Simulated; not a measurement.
# Where the states of 1H-TaSe₂ monolayer lie

1H-TaSe₂ monolayer; a = 3.389 Å in the plane. Calculated with the PBEsol functional (a plane-wave cutoff of 420 eV and 12 × 12 × 1 k-points). The curves are smoothed (Gaussian, σ = 0.15 eV). Zero is the Fermi level.

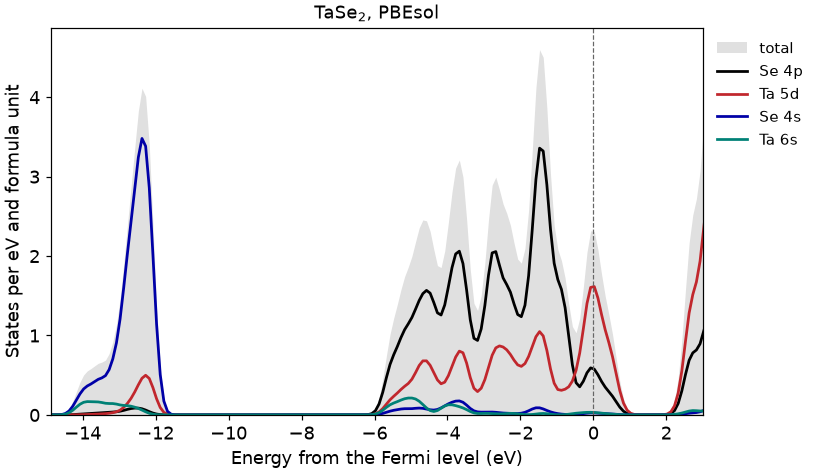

At the Fermi level lie 2.6 states per eV and formula unit, mostly Ta 5d (70 %) with Se 4p (25 %). The Fermi level lies at a peak of the curve, which within 1.5 eV falls to 1.0 below and 2.5 × 10⁻⁵ above. The highest peak of filled states in the plot, at about −1.5 eV, is mostly Se 4p (73 %) with Ta 5d (23 %).

The run has no spin–orbit coupling, which matters for Ta. The real material distorts into a charge-density wave below some temperature, which this small cell can't hold.

Cost of the run (SCF, states at listed k-points, fields at the nuclei and DOS, PBEsol, spin-polarised, TaSe2, 3 atoms, k-mesh 12×12×1, cutoff 420 eV): 35 s of wall time on 4 threads of Intel Xeon at 2.70GHz, shared host.
